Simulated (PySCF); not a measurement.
# N-methylformamide (C2H5NO): spin-spin couplings and electronic excitations at several levels of theory

How much do the spin-spin couplings and electronic excitations of N-methylformamide (C2H5NO) (`CNC=O`) depend on the level of theory, and what does each level cost?

Programs: PySCF 2.14.0, with density-fitted response routines of our own. Each step states its level of theory. These are calculated values for one molecule in the gas phase, unless marked as measured. Atoms count from 0, in the outputs and in this text.

**What was measured.**

NIST CCCBDB Release 22 (SRD 101), experimental dipoles reports, for the gas: dipole moment 3.83 D.

The results are compared with them further down.

## 1. The starting structure

9 atoms, charge 0, multiplicity 1; geometry from: MMFF94s. The atoms were then displaced at random by about 0.03 Å, so the start is not that level's minimum.

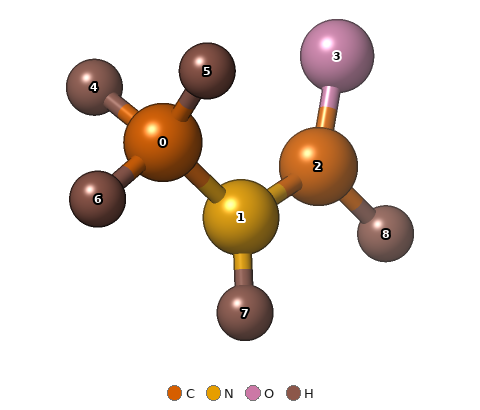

As it starts; carbon orange, nitrogen amber, oxygen pink, hydrogen brown, atoms numbered.

## 2. Optimising the geometry at PBE0-D3(BJ)/def2-SVP

Job settings and geometry (Å):

```
{"job": {"xc": "PBE0", "basis": "def2-SVP", "d3": "d3bj", "grid": 1, "shake": 0.03, "kind": "geom"}, "charge": 0, "multiplicity": 1}
C     -1.050460    -0.032370    -0.026190
N      0.211940    -0.380440    -0.369490
C      1.250640     0.170160     0.251600
O      1.367440     1.037060     1.140680
H     -1.209070     1.107000    -0.194310
H     -1.338470    -0.206580     0.992750
H     -1.779210    -0.473350    -0.706230
H      0.424680    -1.058580    -1.084900
H      2.255250    -0.232340    -0.029550
```

On the command line:

```sh
> OMP_NUM_THREADS=1 python probes_run.py task.json out
```

One launch serves the whole session: the jobs run in the order shown.

Output:

```text
step   0  E = -208.79479503  max force = 0.074125
step   1  E = -208.81004428  max force = 0.036969
step   2  E = -208.80736434  max force = 0.043944
step   3  E = -208.81491263  max force = 0.011727
step   4  E = -208.81476133  max force = 0.006693
step   5  E = -208.81529730  max force = 0.003466
step   6  E = -208.81530304  max force = 0.002566
step   7  E = -208.81533042  max force = 0.000450
step   8  E = -208.81533318  max force = 0.000232
optimisation converged
```

Run time: 15 s. Hardware: 1 thread of Arm Neoverse V1, shared host; peak memory 0.33 GiB.

Along the way: (the energy doesn't fall at every step)

| step | energy from step 0 (eV) | largest force component (eV/Å) |
| --- | --- | --- |
| 0 | 0.0000 | 3.8117 |
| 1 | -0.4150 | 1.9010 |
| 2 | -0.3420 | 2.2597 |
| 3 | -0.5474 | 0.6030 |
| 4 | -0.5433 | 0.3442 |
| 5 | -0.5579 | 0.1782 |
| 6 | -0.5581 | 0.1319 |
| 7 | -0.5588 | 0.0231 |
| 8 | -0.5589 | 0.0119 |

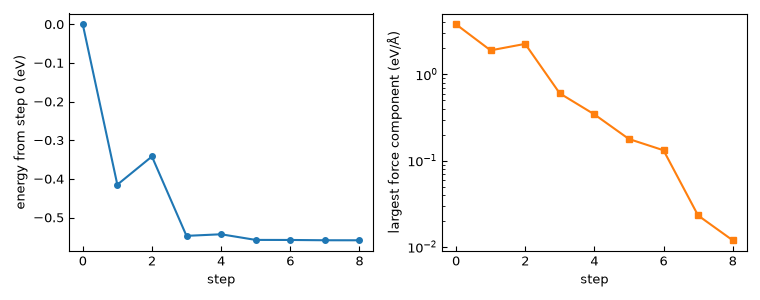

Energy and force, step by step.

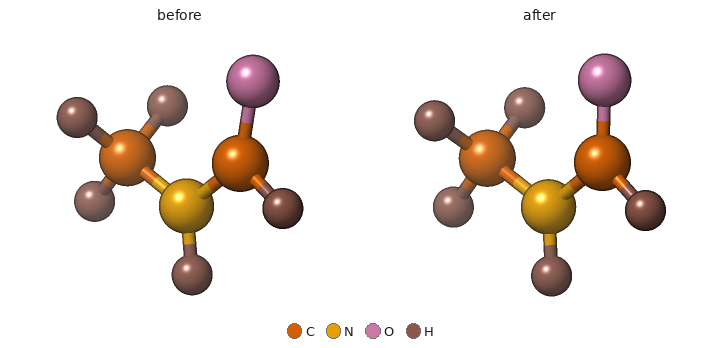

Before and after, at one scale.

Close pairs (by a distance rule), those that changed most:

| bond | before (Å) | after (Å) | change (Å) |
| --- | --- | --- | --- |
| C0–N1 | 1.354 | 1.442 | +0.088 |
| C0–H4 | 1.163 | 1.101 | -0.061 |
| C2–O3 | 1.247 | 1.209 | -0.038 |
| C0–H5 | 1.073 | 1.102 | +0.029 |
| N1–C2 | 1.330 | 1.353 | +0.024 |
| C0–H6 | 1.090 | 1.097 | +0.007 |
| N1–H7 | 1.008 | 1.011 | +0.002 |
| C2–H8 | 1.118 | 1.118 | -0.000 |

The final coordinates are the input of the step that follows.

| at the end point | value |
| --- | --- |
| rotational constants (GHz, main isotopes) | 19.668, 6.298, 4.918 |
| dipole moment (D) | 3.90 |

## 3. Spin-spin couplings: B3LYP/def2-TZVP

Job settings and geometry (Å):

```
{"job": {"kind": "j", "xc": "B3LYP", "basis": "def2-TZVP"}, "charge": 0, "multiplicity": 1}
C     -1.087171     0.009916    -0.062496
N      0.273726    -0.366469    -0.352706
C      1.319986     0.194926     0.296333
O      1.222763     1.041080     1.154592
H     -1.234663     1.093218    -0.195668
H     -1.360348    -0.234362     0.976764
H     -1.765520    -0.524911    -0.739367
H      0.462176    -1.070196    -1.053143
H      2.301791    -0.212641    -0.049950
```

Method: B3LYP/def2-TZVP indirect spin-spin coupling, non-relativistic, gas phase.

Output:

```text
coarse grid: 7424 points
cycle   1  E = -209.1472211171  dE =  5.497e-01  |g| = 8.763e-01  |ddm| = 2.141e+00
cycle   2  E = -208.1795823635  dE =  9.676e-01  |g| = 2.277e+00  |ddm| = 5.135e+00
cycle   3  E = -209.2893598018  dE = -1.110e+00  |g| = 1.944e-01  |ddm| = 4.738e+00
cycle   4  E = -209.2926396716  dE = -3.280e-03  |g| = 1.649e-01  |ddm| = 2.110e-01
cycle   5  E = -209.2981645093  dE = -5.525e-03  |g| = 2.088e-02  |ddm| = 8.801e-02
cycle   6  E = -209.2982467580  dE = -8.225e-05  |g| = 8.004e-03  |ddm| = 1.561e-02
cycle   7  E = -209.2982602674  dE = -1.351e-05  |g| = 1.842e-03  |ddm| = 6.865e-03
cycle   8  E = -209.2982609599  dE = -6.925e-07  |g| = 2.950e-04  |ddm| = 2.058e-03
final grid: 71480 points
cycle   9  E = -209.2933174678  dE = -3.258e-05  |g| = 5.563e-03  |ddm| = 3.442e-02
cycle  10  E = -209.2933042005  dE =  1.327e-05  |g| = 9.825e-03  |ddm| = 8.360e-03
cycle  11  E = -209.2933233335  dE = -1.913e-05  |g| = 1.978e-03  |ddm| = 6.656e-03
cycle  12  E = -209.2933240750  dE = -7.415e-07  |g| = 2.548e-04  |ddm| = 1.704e-03
cycle  13  E = -209.2933240856  dE = -1.064e-08  |g| = 1.285e-04  |ddm| = 2.120e-04
cycle  14  E = -209.2933240888  dE = -3.138e-09  |g| = 2.677e-05  |ddm| = 6.639e-05
cycle  15  E = -209.2933240889  dE = -1.250e-10  |g| = 6.031e-06  |ddm| = 1.753e-05
converged SCF energy = -209.2933240889

Indirect spin-spin couplings (Hz)
  i      j    bonds     total        FC       PSO       DSO        SD
  0 C    1 N    1    -11.863   -11.176    -0.004    -0.083    -0.599
  0 C    2 C    2     -0.606    -0.252    -0.291    -0.051    -0.012
  0 C    3 O    3     -0.683    -0.937     0.209     0.011     0.033
  0 C    4 H    1    139.340   137.946     0.845     0.681    -0.132
  0 C    5 H    1    139.178   137.777     0.861     0.677    -0.137
  0 C    6 H    1    130.142   128.586     1.064     0.647    -0.156
  0 C    7 H    2      4.567     4.594     0.554    -0.633     0.052
  0 C    8 H    3      4.996     5.161     0.375    -0.595     0.054
  1 N    2 C    1    -14.648   -18.055     3.580    -0.108    -0.064
  1 N    3 O    2     -0.958     1.205    -3.108    -0.023     0.969
  1 N    4 H    2      0.602     0.759    -0.230     0.077    -0.005
  1 N    5 H    2      0.547     0.687    -0.222     0.080     0.001
  1 N    6 H    2     -0.369    -0.193    -0.216     0.075    -0.034
  1 N    7 H    1    -90.542   -87.408    -2.575    -0.399    -0.161
  1 N    8 H    2    -20.032   -20.479     0.373     0.108    -0.034
  2 C    3 O    1     30.319    19.420    12.381    -0.069    -1.412
  2 C    4 H    3      1.220     1.509    -0.146    -0.113    -0.030
  2 C    5 H    3      0.827     1.083    -0.097    -0.142    -0.017
  2 C    6 H    3      8.012     8.167     0.365    -0.546     0.026
  2 C    7 H    2      5.731     7.086    -0.791    -0.520    -0.043
  2 C    8 H    1    184.963   184.219    -0.421     1.152     0.012
  3 O    4 H    4     -0.325    -0.594     0.264    -0.038     0.043
  3 O    5 H    4     -0.309    -0.564     0.231    -0.014     0.038
  3 O    6 H    4     -0.353    -0.625    -0.036     0.252     0.056
  3 O    7 H    3      0.242    -1.669     1.302     0.474     0.134
  3 O    8 H    2     -6.951    -8.582     1.386     0.405    -0.160
  4 H    5 H    2    -12.119   -12.211     2.055    -2.335     0.372
  4 H    6 H    2    -12.022   -12.007     2.239    -2.590     0.336
  4 H    7 H    3      3.589     4.246     2.486    -3.067    -0.076
  4 H    8 H    4     -1.564    -1.101     1.469    -1.921    -0.011
  5 H    6 H    2    -11.754   -11.745     2.247    -2.593     0.337
  5 H    7 H    3      2.397     3.021     2.357    -2.903    -0.077
  5 H    8 H    4     -1.573    -1.126     1.457    -1.894    -0.010
  6 H    7 H    3      7.160     6.810     0.337    -0.223     0.236
  6 H    8 H    4     -0.156     0.181     1.542    -1.887     0.009
  7 H    8 H    3      0.879     0.852    -0.001    -0.104     0.132
```

Run time: 14 s. Hardware: 1 thread of Arm Neoverse V1, shared host; peak memory 0.61 GiB.

This basis has no tight s functions, so the Fermi-contact terms are rough.

Couplings of 1 Hz or more, nine at most for each number of bonds, with means over like pairs (isotopes 13C, 1H, 15N, 17O):

| pair | bonds | J (Hz) | Fermi contact (Hz) | dihedral (°) |
| --- | --- | --- | --- | --- |
| C2–H8 | 1 | 185.0 | 184.2 | – |
| C0–H4 | 1 | 136.2 | 134.8 | – |
| N1–H7 | 1 | -90.5 | -87.4 | – |
| C2–O3 | 1 | 30.3 | 19.4 | – |
| N1–C2 | 1 | -14.6 | -18.1 | – |
| C0–N1 | 1 | -11.9 | -11.2 | – |
| N1–H8 | 2 | -20.0 | -20.5 | – |
| H4–H5 | 2 | -12.0 | -12.0 | – |
| O3–H8 | 2 | -7.0 | -8.6 | – |
| C2–H7 | 2 | 5.7 | 7.1 | – |
| C0–H7 | 2 | 4.6 | 4.6 | – |
| C0–H8 | 3 | 5.0 | 5.2 | 180 |
| H4–H7 | 3 | 4.4 | 4.7 | – |
| C2–H4 | 3 | 3.4 | 3.6 | – |
| H4–H8 | 4 | -1.1 | -0.7 | – |

Quadrupole couplings from the field gradients of the same density:

| atom | isotope | eQq/h (MHz) | η |
| --- | --- | --- | --- |
| O3 | 17O | 9.218 | 0.11 |
| N1 | 14N | -4.349 | 0.13 |

## 4. J couplings: B3LYP/cc-pVTZ

Settings changed since step 3:

```diff
@@ -1,2 +1,2 @@
-{"job": {"kind": "j", "xc": "B3LYP", "basis": "def2-TZVP"}, "charge": 0, "multiplicity": 1}
+{"job": {"kind": "j", "xc": "B3LYP", "basis": "cc-pVTZ"}, "charge": 0, "multiplicity": 1}
 C     -1.087171     0.009916    -0.062496
```

Method: B3LYP/cc-pVTZ indirect spin-spin coupling, non-relativistic, gas phase.

Output:

```text
coarse grid: 7424 points
cycle   1  E = -209.1413658365  dE =  5.479e-01  |g| = 8.800e-01  |ddm| = 6.109e+00
cycle   2  E = -208.1809687846  dE =  9.604e-01  |g| = 2.275e+00  |ddm| = 4.597e+00
cycle   3  E = -209.2832147912  dE = -1.102e+00  |g| = 1.975e-01  |ddm| = 3.840e+00
cycle   4  E = -209.2868430231  dE = -3.628e-03  |g| = 1.644e-01  |ddm| = 4.674e-01
cycle   5  E = -209.2922777509  dE = -5.435e-03  |g| = 2.174e-02  |ddm| = 2.084e-01
cycle   6  E = -209.2923660954  dE = -8.834e-05  |g| = 8.272e-03  |ddm| = 3.786e-02
cycle   7  E = -209.2923804506  dE = -1.436e-05  |g| = 1.933e-03  |ddm| = 1.297e-02
cycle   8  E = -209.2923811995  dE = -7.489e-07  |g| = 3.160e-04  |ddm| = 2.770e-03
final grid: 71480 points
cycle   9  E = -209.2864984259  dE = -4.164e-05  |g| = 5.401e-03  |ddm| = 7.362e-02
cycle  10  E = -209.2864872779  dE =  1.115e-05  |g| = 9.169e-03  |ddm| = 1.982e-02
cycle  11  E = -209.2865040227  dE = -1.674e-05  |g| = 1.994e-03  |ddm| = 1.221e-02
cycle  12  E = -209.2865047625  dE = -7.398e-07  |g| = 2.711e-04  |ddm| = 2.792e-03
cycle  13  E = -209.2865047736  dE = -1.114e-08  |g| = 1.360e-04  |ddm| = 4.550e-04
cycle  14  E = -209.2865047771  dE = -3.522e-09  |g| = 2.936e-05  |ddm| = 1.851e-04
cycle  15  E = -209.2865047773  dE = -1.477e-10  |g| = 6.158e-06  |ddm| = 3.688e-05
converged SCF energy = -209.2865047773

Indirect spin-spin couplings (Hz)
  i      j    bonds     total        FC       PSO       DSO        SD
  0 C    1 N    1     -9.806    -9.061    -0.049    -0.083    -0.612
  0 C    2 C    2     -0.445    -0.102    -0.279    -0.050    -0.014
  0 C    3 O    3     -0.845    -1.102     0.211     0.011     0.035
  0 C    4 H    1    131.178   129.531     0.833     0.660     0.154
  0 C    5 H    1    131.054   129.401     0.849     0.656     0.148
  0 C    6 H    1    122.193   120.381     1.061     0.624     0.126
  0 C    7 H    2      5.297     5.309     0.592    -0.639     0.034
  0 C    8 H    3      4.632     4.771     0.401    -0.596     0.055
  1 N    2 C    1    -15.786   -19.219     3.605    -0.109    -0.064
  1 N    3 O    2     -1.490     0.655    -3.095    -0.023     0.973
  1 N    4 H    2      0.570     0.706    -0.218     0.078     0.004
  1 N    5 H    2      0.531     0.650    -0.211     0.081     0.011
  1 N    6 H    2     -0.113     0.059    -0.216     0.076    -0.032
  1 N    7 H    1    -84.592   -81.326    -2.629    -0.383    -0.254
  1 N    8 H    2    -18.497   -18.951     0.377     0.109    -0.032
  2 C    3 O    1     15.163     3.972    12.697    -0.072    -1.434
  2 C    4 H    3      0.917     1.201    -0.141    -0.113    -0.029
  2 C    5 H    3      0.519     0.768    -0.091    -0.142    -0.016
  2 C    6 H    3      7.585     7.713     0.396    -0.547     0.023
  2 C    7 H    2      5.410     6.717    -0.722    -0.528    -0.057
  2 C    8 H    1    174.932   173.905    -0.331     1.123     0.236
  3 O    6 H    4     -0.307    -0.569    -0.044     0.252     0.053
  3 O    7 H    3      0.098    -1.798     1.306     0.475     0.115
  3 O    8 H    2     -5.539    -7.122     1.366     0.406    -0.189
  4 H    5 H    2    -10.964   -11.298     2.248    -2.380     0.466
  4 H    6 H    2    -11.396   -11.619     2.449    -2.635     0.409
  4 H    7 H    3      3.788     4.279     2.677    -3.088    -0.080
  4 H    8 H    4     -1.461    -1.088     1.567    -1.930    -0.011
  5 H    6 H    2    -11.125   -11.354     2.455    -2.638     0.412
  5 H    7 H    3      2.569     3.040     2.536    -2.924    -0.083
  5 H    8 H    4     -1.470    -1.111     1.554    -1.903    -0.010
  6 H    7 H    3      7.310     6.937     0.356    -0.238     0.255
  7 H    8 H    3      0.920     0.896     0.000    -0.119     0.142
```

Run time: 18 s. Hardware: 1 thread of Arm Neoverse V1, shared host; peak memory 0.72 GiB.

This basis has no tight s functions, so the Fermi-contact terms are rough.

Key values: J(C2,H8) 174.9 Hz, J(C0,H4) 128.1 Hz, J(N1,H7) -84.6 Hz (means over like pairs).

## 5. Indirect couplings: B3LYP/6-31G*

Settings changed since step 4:

```diff
@@ -1,2 +1,2 @@
-{"job": {"kind": "j", "xc": "B3LYP", "basis": "cc-pVTZ"}, "charge": 0, "multiplicity": 1}
+{"job": {"kind": "j", "xc": "B3LYP", "basis": "6-31G*"}, "charge": 0, "multiplicity": 1}
 C     -1.087171     0.009916    -0.062496
```

Method: B3LYP/6-31G* indirect spin-spin coupling, non-relativistic, gas phase.

Output:

```text
coarse grid: 7424 points
cycle   1  E = -209.0774841767  dE =  5.661e-01  |g| = 8.501e-01  |ddm| = 2.762e+00
cycle   2  E = -208.2574858211  dE =  8.200e-01  |g| = 2.111e+00  |ddm| = 3.757e+00
cycle   3  E = -209.2221196171  dE = -9.646e-01  |g| = 1.789e-01  |ddm| = 3.177e+00
cycle   4  E = -209.2261597789  dE = -4.040e-03  |g| = 1.325e-01  |ddm| = 2.662e-01
cycle   5  E = -209.2298924170  dE = -3.733e-03  |g| = 1.959e-02  |ddm| = 1.032e-01
cycle   6  E = -209.2299727763  dE = -8.036e-05  |g| = 6.703e-03  |ddm| = 1.853e-02
cycle   7  E = -209.2299830182  dE = -1.024e-05  |g| = 1.383e-03  |ddm| = 7.148e-03
cycle   8  E = -209.2299834105  dE = -3.923e-07  |g| = 3.278e-04  |ddm| = 1.891e-03
final grid: 71480 points
cycle   9  E = -209.1954339552  dE = -8.974e-06  |g| = 5.407e-03  |ddm| = 1.311e-02
cycle  10  E = -209.1954215885  dE =  1.237e-05  |g| = 9.390e-03  |ddm| = 1.202e-02
cycle  11  E = -209.1954402832  dE = -1.869e-05  |g| = 1.874e-03  |ddm| = 8.747e-03
cycle  12  E = -209.1954410124  dE = -7.292e-07  |g| = 1.712e-04  |ddm| = 1.783e-03
cycle  13  E = -209.1954410173  dE = -4.918e-09  |g| = 8.552e-05  |ddm| = 1.767e-04
cycle  14  E = -209.1954410188  dE = -1.500e-09  |g| = 1.433e-05  |ddm| = 5.821e-05
cycle  15  E = -209.1954410188  dE = -3.530e-11  |g| = 5.722e-06  |ddm| = 1.577e-05
converged SCF energy = -209.1954410188

Indirect spin-spin couplings (Hz)
  i      j    bonds     total        FC       PSO       DSO        SD
  0 C    1 N    1    -17.957   -17.339    -0.039    -0.086    -0.493
  0 C    2 C    2     -1.082    -0.806    -0.210    -0.049    -0.017
  0 C    3 O    3     -0.119    -0.360     0.199     0.010     0.032
  0 C    4 H    1    153.298   151.952     0.503     0.719     0.124
  0 C    5 H    1    153.030   151.681     0.515     0.715     0.119
  0 C    6 H    1    144.827   143.328     0.714     0.688     0.097
  0 C    7 H    2      4.518     4.655     0.447    -0.620     0.036
  0 C    8 H    3      4.752     5.009     0.289    -0.589     0.043
  1 N    2 C    1    -19.482   -22.367     3.049    -0.111    -0.053
  1 N    3 O    2      1.049     2.887    -2.641    -0.021     0.824
  1 N    4 H    2      0.917     1.019    -0.181     0.073     0.006
  1 N    5 H    2      0.870     0.959    -0.175     0.076     0.010
  1 N    6 H    2      0.118     0.227    -0.162     0.069    -0.017
  1 N    7 H    1    -88.303   -85.368    -2.279    -0.428    -0.229
  1 N    8 H    2    -17.610   -18.088     0.366     0.103     0.008
  2 C    3 O    1      8.082    -1.731    11.261    -0.089    -1.358
  2 C    4 H    3      1.467     1.757    -0.156    -0.109    -0.025
  2 C    5 H    3      1.205     1.471    -0.114    -0.138    -0.015
  2 C    6 H    3      6.305     6.579     0.250    -0.541     0.017
  2 C    7 H    2      5.389     6.689    -0.763    -0.504    -0.032
  2 C    8 H    1    186.884   186.083    -0.472     1.197     0.076
  3 O    4 H    4     -0.769    -1.020     0.259    -0.041     0.033
  3 O    5 H    4     -0.814    -1.057     0.232    -0.017     0.028
  3 O    6 H    4     -0.176    -0.499     0.021     0.247     0.054
  3 O    7 H    3      1.128    -0.801     1.282     0.463     0.183
  3 O    8 H    2     -4.808    -6.633     1.553     0.381    -0.110
  4 H    5 H    2    -15.051   -14.417     1.217    -2.256     0.405
  4 H    6 H    2    -15.183   -14.344     1.325    -2.508     0.344
  4 H    7 H    3      2.706     3.994     1.823    -3.032    -0.079
  4 H    8 H    4     -2.039    -1.201     1.074    -1.904    -0.008
  5 H    6 H    2    -14.860   -14.032     1.335    -2.511     0.347
  5 H    7 H    3      1.523     2.763     1.708    -2.869    -0.079
  5 H    8 H    4     -2.050    -1.229     1.065    -1.878    -0.008
  6 H    7 H    3      6.921     6.864     0.006    -0.183     0.234
  6 H    8 H    4     -0.471     0.233     1.160    -1.869     0.005
  7 H    8 H    3      0.397     0.566    -0.261    -0.056     0.148
```

Wall time 5.2 s (1 thread of Arm Neoverse V1, shared host); peak memory 0.45 GiB.

The basis is not made for couplings: without tight functions at the nuclei these values are rough.

In short: J(C2,H8) 186.9 Hz, J(C0,H4) 150.4 Hz, J(N1,H7) -88.3 Hz (means over like pairs).

[end of part 1 of 3]
